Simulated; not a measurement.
NbSi53 (charge +1): single-point calculation (part 1 of 2)

The run: single-point calculation of NbSi53 (defect cell, 54 atoms in the cell, total charge +1). Method and program: DFT PBE, scalar-relativistic, plane waves, PAW, spin-polarised.

The structure derives from an entry of the Crystallography Open Database.

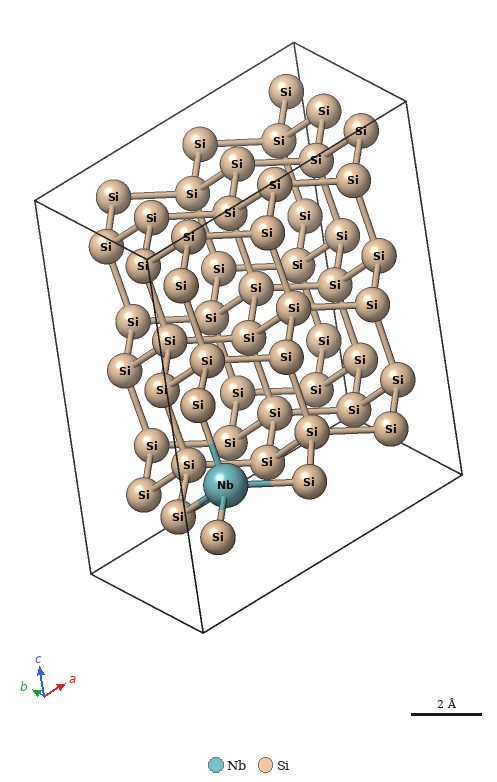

**Figure 1.** The input geometry (ball-and-stick view of the cell of the calculation, seen slightly off an axis). An atom can appear more than once, as a periodic image.

The input:
```yaml
crystal:
  lattice:
    - [0.0, 8.14068, 8.14068]
    - [8.14068, 0.0, 8.14068]
    - [8.14068, 8.14068, 0.0]
  atoms:
    - { symbol: Nb, position: [0.2499394398, 0.2505383421, 0.2502255701], spin: 0.52 }
    - { symbol: Si, position: [0.2515829757, 0.2512588855, 0.5835156992] }
    - { symbol: Si, position: [0.2516778196, 0.2513175286, 0.9142419481] }
    - { symbol: Si, position: [0.251735771, 0.5829564065, 0.2511327537] }
    - { symbol: Si, position: [0.2500352558, 0.5833108573, 0.5832456522] }
    - { symbol: Si, position: [0.2515184403, 0.5836222356, 0.9135476447] }
    - { symbol: Si, position: [0.2516822083, 0.9138754183, 0.2512102232] }
    - { symbol: Si, position: [0.2517593399, 0.9143386879, 0.5827188391] }
    - { symbol: Si, position: [0.249887449, 0.9167390586, 0.9166425537] }
    - { symbol: Si, position: [0.5836237745, 0.2510255213, 0.251404282] }
    - { symbol: Si, position: [0.5836640303, 0.2498997397, 0.5831986024] }
    - { symbol: Si, position: [0.5833117857, 0.2513288143, 0.9141446066] }
    - { symbol: Si, position: [0.5836383626, 0.5831687035, 0.2497771818] }
    - { symbol: Si, position: [0.5837630734, 0.583242376, 0.5832990813] }
    - { symbol: Si, position: [0.5837557316, 0.5834541399, 0.916431281] }
    - { symbol: Si, position: [0.5835948542, 0.9139714592, 0.2511950224] }
    - { symbol: Si, position: [0.5838196613, 0.9163838494, 0.5834457665] }
    - { symbol: Si, position: [0.5837273775, 0.9165103525, 0.9164230008] }
    - { symbol: Si, position: [0.9144648412, 0.2510844507, 0.2512851753] }
    - { symbol: Si, position: [0.9142566141, 0.2513744207, 0.5833846465] }
    - { symbol: Si, position: [0.9171032646, 0.2495702154, 0.9167738676] }
    - { symbol: Si, position: [0.9142592135, 0.5834570162, 0.2508900047] }
    - { symbol: Si, position: [0.9166936415, 0.5834879917, 0.5833679018] }
    - { symbol: Si, position: [0.9166329327, 0.5835124284, 0.9164603722] }
    - { symbol: Si, position: [0.9172432252, 0.9164787153, 0.2495180493] }
    - { symbol: Si, position: [0.9167587472, 0.9165976329, 0.5833458903] }
    - { symbol: Si, position: [0.9171295349, 0.9168464068, 0.9164399984] }
    - { symbol: Si, position: [0.1621662522, 0.1614974185, 0.1619093177], spin: 0.2 }
    - { symbol: Si, position: [0.1616823568, 0.1617648738, 0.5153601813], spin: 0.2 }
    - { symbol: Si, position: [0.1678407973, 0.1673432545, 0.832776033] }
    - { symbol: Si, position: [0.1617021887, 0.515691181, 0.1609969346], spin: 0.2 }
    - { symbol: Si, position: [0.1663816315, 0.5001659124, 0.5003072962] }
    - { symbol: Si, position: [0.1663464536, 0.5003503184, 0.8330249178] }
    - { symbol: Si, position: [0.167952335, 0.8322901766, 0.1672630505] }
    - { symbol: Si, position: [0.1664851726, 0.8330548187, 0.500118876] }
    - { symbol: Si, position: [0.1678326627, 0.8328718786, 0.8319304702] }
    - { symbol: Si, position: [0.5151002258, 0.161577734, 0.1616856383], spin: 0.2 }
    - { symbol: Si, position: [0.5006389082, 0.1659257202, 0.5003820923] }
    - { symbol: Si, position: [0.5006835105, 0.1661029217, 0.8329782135] }
    - { symbol: Si, position: [0.5008215722, 0.4999964648, 0.1660268369] }
    - { symbol: Si, position: [0.5003034962, 0.4999579926, 0.4998864018] }
    - { symbol: Si, position: [0.5005632701, 0.5003634357, 0.8330714] }
    - { symbol: Si, position: [0.5006856553, 0.8329681079, 0.1660364316] }
    - { symbol: Si, position: [0.5008486177, 0.8329584273, 0.5001475514] }
    - { symbol: Si, position: [0.5001158294, 0.833308282, 0.8333128229] }
    - { symbol: Si, position: [0.8329827407, 0.1671277546, 0.1674312026] }
    - { symbol: Si, position: [0.8334536906, 0.1661525538, 0.5002668373] }
    - { symbol: Si, position: [0.8326673561, 0.1674340019, 0.8326670977] }
    - { symbol: Si, position: [0.833380936, 0.5001057109, 0.1660751166] }
    - { symbol: Si, position: [0.8334657793, 0.5003416812, 0.5000948039] }
    - { symbol: Si, position: [0.8337308099, 0.4996496819, 0.8333099307] }
    - { symbol: Si, position: [0.8328265162, 0.8326791143, 0.1670788508] }
    - { symbol: Si, position: [0.8337839138, 0.83332481, 0.4996337745] }
    - { symbol: Si, position: [0.8336746867, 0.8333731689, 0.8332192037] }
magnetization:
  spin_polarized: true
total_charge: 1
basis:
  ecutwfc: 420
  fft_grid_basis: typed
kpoints:
  mp_grid: { grid: [1, 1, 1] }
hamiltonian:
  xc: pbe
  pseudopotentials: { kind: paw }
scf:
  occupations: { method: gaussian, width: 0.05 }
output:
  forces: true
  stress: false
  eigenvalues: true
  bader: true
  write_density: true
  volumetric_format: npy
  populations: true
```

Hardware: 4 threads of Arm Neoverse V1, 24 GiB of memory available, shared host.

Launch command:
```bash
dft run input.yaml --threads 4 --pin off --max-ram 10240MiB --backend cpu --events-out ev --progress --plain --runs-dir out
```

The program's output:
```
Engine: dft, aarch64-unknown-linux-gnu
Pseudopotentials: kind: paw
Pseudopotential: Nb, paw, valence charge 13, recommended cutoff 420 eV (normal), Nb.paw
Pseudopotential: Si, paw, valence charge 4, recommended cutoff 420 eV (normal), Si.paw
Functional definition: PBE
  parameter kappa = 0.804
  parameter beta = 0.06672455060314922
  exchange = pbe_x(kappa = kappa, mu = beta*pi^2/3)
  correlation = pbe_c(beta = beta)
Crystal: 54 atoms, lattice volume = 1078.977 Å³
Basis set: ecut = 420 eV, 21187 PW (Γ), exchange–correlation on 160×160×160 points (8 copies of the dense FFT grid, shifted against one another)
Bands: 167, of which v1, the nominal top of the filled ones, is band 112 counted from 1 (111 counted from 0)
Symmetry: 1 space group operations
Space group: P1 (ITA 1), of the structure as read, at distance tolerance 1.0e-4 Å
Magnetic group: BNS 1.1 (UNI 1), of the structure as read, at distance tolerance 1.0e-4 Å
k-points: 1
Non-local potential: Nb, projectors of the file, l = 0: 3, l = 1: 2, l = 2: 2, l = 3: 1
Non-local potential: Si, projectors of the file, l = 0: 2, l = 1: 2, l = 2: 2
PAW form: soft (Blöchl's): semilocal exchange-correlation on the pseudo side does not see the compensation charge
PAW one-centre angular grid: Nb, 590 points (default); XC on 64 Gauss nodes
PAW one-centre angular grid: Si, 110 points (default); XC on 64 Gauss nodes
Initial density: superposition of atomic densities (chi_scale 0.1, normalization cell)
Starting moments: Σ|m| = 1.32 μB on 5 of 54 sites
Initial wavefunctions: pseudopotential atomic-orbital guess
Functional: x = pbe(κ = 0.804, μ = 0.2195149727645171), c = pbe(β = 0.06672455060314922)
SCF iter   1: F=—  HF=-38235.879454 eV  |F-HF|=—  |Δ(HF+E_count)|=         —  Δρ=2.64e-2 (↑2.64e-2 ↓2.60e-2)  dr2=2.97e1  dr2_m=5.01e-2  M=0.000 μB ∫|m|=0.214 μB  β_m=0.30  ethr=3.10e-3  ⟨swp⟩=6.0  Hψ=1514  notcnv=0  defer=8
Mixer restart at iter 1: flushing history
preconditioner: auto → Resta (q_TF=auto, 2.099 Å⁻¹)  ε∞=6.1  [insulator: Δε(μ)=0.268 eV  Ē_g=7.379 eV  σ=0.050 eV  W_gap=1.00  n_scr=168 (ndim 8)  ℏωp=16.6 eV  f_vac=0.000  D(μ)=0.04/eV (n_scr^D=0)  ε∞_Penn≈6.1]
spin=Collinear: Resta preconditioning applied to the charge; magnetization (m = ρ↑ − ρ↓) channel mixes plain (no charge-response kernel on spin).
SCF iter   2: F=—  HF=-38237.048751 eV  |F-HF|=—  |Δ(HF+E_count)|=    1.17e0  Δρ=1.94e-2 (↑1.92e-2 ↓1.94e-2)  dr2=1.56e1  dr2_m=8.59e-3  M=0.522 μB ∫|m|=0.550 μB  β_m=0.65  ethr=3.10e-3  ⟨swp⟩=1.5  Hψ=388  notcnv=0  defer=26
SCF iter   3: F=—  HF=-38239.078342 eV  |F-HF|=—  |Δ(HF+E_count)|=    2.03e0  Δρ=3.35e-3 (↑3.28e-3 ↓3.35e-3)  dr2=7.16e-1  dr2_m=4.39e-3  M=1.441 μB ∫|m|=1.472 μB  β_m=0.70  ethr=3.10e-3  ⟨swp⟩=2.0  Hψ=462  notcnv=0  defer=94
SCF iter   4: F=—  HF=-38239.143307 eV  |F-HF|=—  |Δ(HF+E_count)|=   6.50e-2  Δρ=1.12e-3 (↑1.12e-3 ↓1.10e-3)  dr2=8.02e-2  dr2_m=1.66e-4  M=1.515 μB ∫|m|=1.575 μB  β_m=0.85  ethr=3.19e-4  ⟨swp⟩=2.0  Hψ=624  notcnv=0  defer=94
SCF iter   5: F=—  HF=-38239.236832 eV  |F-HF|=—  |Δ(HF+E_count)|=   9.35e-2  Δρ=7.89e-4 (↑7.89e-4 ↓4.36e-4)  dr2=2.12e-2  dr2_m=1.93e-3  M=1.786 μB ∫|m|=1.845 μB  β_m=0.92  ethr=3.58e-5  ⟨swp⟩=2.0  Hψ=488  notcnv=0  defer=94
SCF iter   6: F=—  HF=-38239.246983 eV  |F-HF|=—  |Δ(HF+E_count)|=   1.02e-2  Δρ=1.67e-4 (↑1.67e-4 ↓9.41e-5)  dr2=9.66e-4  dr2_m=8.37e-5  M=1.786 μB ∫|m|=1.855 μB  β_m=0.89  ethr=9.48e-6  ⟨swp⟩=2.0  Hψ=474  notcnv=0  defer=94
SCF iter   7: F=—  HF=-38239.247572 eV  |F-HF|=—  |Δ(HF+E_count)|=   5.89e-4  Δρ=5.94e-5 (↑5.94e-5 ↓3.18e-5)  dr2=5.55e-5  dr2_m=1.30e-5  M=1.819 μB ∫|m|=1.889 μB  β_m=0.94  ethr=4.31e-7  ⟨swp⟩=2.0  Hψ=487  notcnv=0  defer=94
SCF iter   8: F=—  HF=-38239.247633 eV  |F-HF|=—  |Δ(HF+E_count)|=   6.06e-5  Δρ=3.11e-5 (↑3.11e-5 ↓1.15e-5)  dr2=3.38e-5  dr2_m=3.42e-6  M=1.830 μB ∫|m|=1.901 μB  β_m=0.97  ethr=2.48e-8  ⟨swp⟩=2.0  Hψ=558  notcnv=0  defer=94
SCF iter   9: F=—  HF=-38239.247640 eV  |F-HF|=—  |Δ(HF+E_count)|=   7.22e-6  Δρ=1.69e-5 (↑1.69e-5 ↓9.50e-6)  dr2=8.40e-6  dr2_m=1.33e-6  M=1.845 μB ∫|m|=1.915 μB  β_m=0.99  ethr=1.51e-8  ⟨swp⟩=2.0  Hψ=501  notcnv=0  defer=94
SCF iter  10: F=—  HF=-38239.247641 eV  |F-HF|=—  |Δ(HF+E_count)|=   1.35e-6  Δρ=9.04e-6 (↑9.04e-6 ↓4.93e-6)  dr2=1.79e-6  dr2_m=3.60e-7  M=1.848 μB ∫|m|=1.919 μB  β_m=0.99  ethr=3.75e-9  ⟨swp⟩=2.0  Hψ=485  notcnv=0  defer=94
SCF iter  11: F=—  HF=-38239.247642 eV  |F-HF|=—  |Δ(HF+E_count)|=   7.57e-7  Δρ=6.02e-6 (↑6.02e-6 ↓1.14e-6)  dr2=4.34e-7  dr2_m=9.95e-8  M=1.851 μB ∫|m|=1.922 μB  β_m=1.00  ethr=8.00e-10  ⟨swp⟩=2.0  Hψ=560  notcnv=0  defer=94
SCF iter  12: F=—  HF=-38239.247642 eV  |F-HF|=—  |Δ(HF+E_count)|=   3.50e-7  Δρ=5.72e-6 (↑5.72e-6 ↓8.05e-7)  dr2=3.04e-7  dr2_m=9.10e-8  M=1.853 μB ∫|m|=1.923 μB  β_m=1.00  ethr=1.94e-10  ⟨swp⟩=2.0  Hψ=560  notcnv=0  defer=94
SCF iter  13: F=—  HF=-38239.247643 eV  |F-HF|=—  |Δ(HF+E_count)|=   4.93e-7  Δρ=5.34e-6 (↑5.34e-6 ↓1.31e-6)  dr2=3.18e-7  dr2_m=8.60e-8  M=1.852 μB ∫|m|=1.923 μB  β_m=1.00  ethr=1.36e-10  ⟨swp⟩=3.0  Hψ=667  notcnv=0  defer=94
SCF iter  14: F=—  HF=-38239.247644 eV  |F-HF|=—  |Δ(HF+E_count)|=   1.31e-6  Δρ=4.55e-6 (↑4.55e-6 ↓1.91e-6)  dr2=7.46e-7  dr2_m=6.52e-8  M=1.852 μB ∫|m|=1.922 μB  β_m=0.97  ethr=1.36e-10  ⟨swp⟩=3.0  Hψ=786  notcnv=0  defer=94
SCF iter  15: F=—  HF=-38239.247645 eV  |F-HF|=—  |Δ(HF+E_count)|=   5.87e-7  Δρ=2.02e-6 (↑2.02e-6 ↓5.87e-7)  dr2=1.41e-7  dr2_m=1.21e-8  M=1.852 μB ∫|m|=1.922 μB  β_m=0.89  ethr=1.36e-10  ⟨swp⟩=3.0  Hψ=786  notcnv=0  defer=94
SCF iter  16: F=—  HF=-38239.247645 eV  |F-HF|=—  |Δ(HF+E_count)|=   8.28e-8  Δρ=7.22e-7 (↑7.22e-7 ↓2.39e-7)  dr2=1.71e-8  dr2_m=1.72e-9  M=1.851 μB ∫|m|=1.922 μB  β_m=0.95  ethr=6.30e-11  ⟨swp⟩=3.0  Hψ=784  notcnv=0  defer=94
SCF iter  17: F=-38239.247645 eV  HF=-38239.247645 eV  |F-HF|=6.84e-10  |Δ(HF+E_count)|=   2.66e-9  Δρ=5.22e-7 (↑5.22e-7 ↓5.62e-8)  dr2=2.94e-9  dr2_m=7.13e-10  M=1.851 μB ∫|m|=1.922 μB  ethr=7.65e-12  ⟨swp⟩=9.5  Hψ=1863  notcnv=0
SCF 1 converged in 17 iterations: F = -38239.247645 eV  dr2 = 2.94e-9
  greatest PAW one-centre occupation: 0.998 electrons in one spin orbital (limit 2), on the Nb atom at site 0 (counted from 0), in its partial waves of l = 0
```

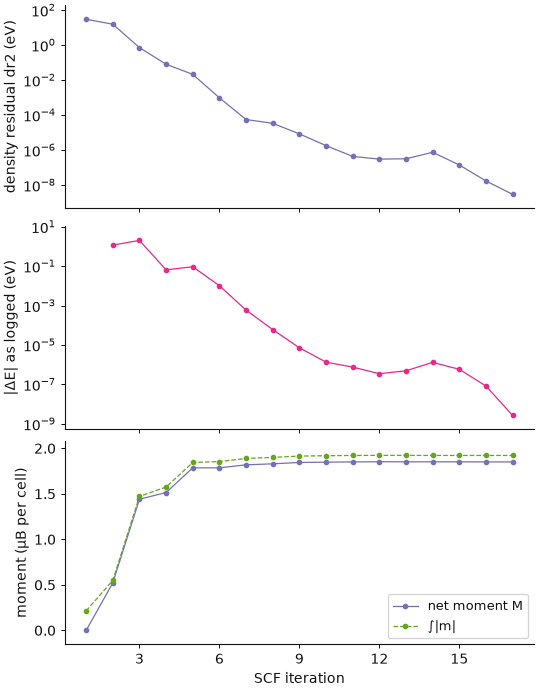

**Figure 2.** Convergence of the self-consistent field: density residual dr2, size of the energy change and magnetic moment against the SCF iteration. The residual comes down, with one marked jump up, by a factor of about 2.5, at step 14. The net moment goes from 0.0 to 1.9 μB per cell.

```
SCF converged after 17 iterations
Magnetization: 1.8513 μB (112.9256 up, 111.0744 down)
Absolute magnetization: 1.9240 μB (∫|ρ↑−ρ↓|, with the PAW one-centre terms)
Spin contamination: 0.0173 ħ² per cell (⟨S²⟩ above its minimum at these occupations)
Per-site moments (μB) at R_I (Å): [(0.4754773515048628, 1.0280526256147031), (0.0103196273363418, 0.9616964935178187), (0.010279596468522076, 0.9621145081060466), (0.009531668675493826, 0.9614705572658152), (0.006512145368225896, 0.9683614068140334), (0.0102285918623797, 0.9613542482233682), (0.009578926207959167, 0.9618196628447788), (0.010188652891752688, 0.9614122094721611), (0.009984096176282608, 0.9702655154510769), (0.009845706703407757, 0.9621571623583632), (0.006424023993960366, 0.9685278632307064), (0.009456281250596787, 0.9616459193389675), (0.006451236928807171, 0.9683719093946541), (0.0064955302883185585, 0.9682285653321114), (0.009505301556273962, 0.9678124651832741), (0.010391586888812832, 0.9618332420120784), (0.00952350610429654, 0.9676036608127999), (0.009723397540728169, 0.9678006304188729), (0.009783238008497846, 0.9621495978349947), (0.009431422238920831, 0.9612373409514771), (0.009791519004117358, 0.9696881826802083), (0.010314092350779824, 0.9613718042936896), (0.00936577852296074, 0.9680122394845355), (0.00950877851325694, 0.9678866813902284), (0.00984873484085369, 0.969829053158438), (0.00959604033744263, 0.9676542541742841), (0.009974914092257732, 0.969957425063177), (-0.0004925601499174206, 0.9618196628447788), (-0.0005255867262794173, 0.9612373409514771), (0.005812818359652376, 0.9665312009171897), (-0.0004798646560578198, 0.9613542482233682), (0.009526351423652992, 0.9652070164435099), (0.00953513786636536, 0.9654368190744066), (0.005681645895920275, 0.9665392956663832), (0.009594038971522199, 0.9652041831733937), (0.005617459231163794, 0.9663455346564043), (-0.000619357929575029, 0.9616459193389675), (0.009120657927350718, 0.9654680187226855), (0.009199508991599197, 0.965572000442184), (0.009309425657731416, 0.9654514468394517), (0.009378101683236979, 0.9696057994813769), (0.009663687495147169, 0.9656872668203054), (0.009326065480861935, 0.9655689540012491), (0.00957736140936485, 0.9653698433968696), (0.0101500405807768, 0.9688154424900834), (0.0057835772953890325, 0.966660469777384), (0.009220471691207903, 0.9654761849581978), (0.005566296634592305, 0.9666175145676685), (0.009268550279636856, 0.9656352142089891), (0.00961501220610424, 0.9654252168846547), (0.010258456491868117, 0.9690544158181585), (0.005670145513158164, 0.9663872346247353), (0.010210600820884643, 0.9687492086101629), (0.010126614910995717, 0.9688413817396085)]
Free energy (F): -38239.247645 eV
Harris-Foulkes:  -38239.247645 eV  (|F-HF|=6.84e-10)
Internal energy: -38239.170882 eV  (E = F + TS)
E sigma→0 (E₀):  -38239.209263 eV
Entropy (-TS):   -0.076763 eV (-1.422 meV/atom)
Fermi energy:    6.374275 eV
--- Per-component energies (eV) ---
  E_band       = 94.757440
  E_kinetic    = 2566.166362
  E_local      = -3049.577667  (includes V_loc(G=0)·N_el)
  E_nonlocal   = 1495.396269
  E_hartree    = 1006.932723
  E_xc         = -3094.892770
  E_vxc        = -2684.053069  (∫ρ·V_xc dr)
  E_paw        = -30259.279072  (= ΣΔE_a)
  E_vpaw       = -247.041151  (= ΣTr[D̂ρ^β])
  E_aug_tail   = 0.000309  (compensation charges beyond the density's cutoff)
  E_ewald      = -6903.917036
  E_smearing   = -0.076763  (= −TS)
  E_closure    = 0.000000  (closes the sum)
  E_deformation_potential = 12.796126  (in the stress; not in F)
  Σ components = -38239.247645   (vs F -38239.247645, Δ=0.00e0)
```

Timing: the run behind this (54 atoms in its input) took 4.2 min (wall time) on 4 threads of Arm Neoverse V1. The machine was shared, so the time is rough. The program was a development build.
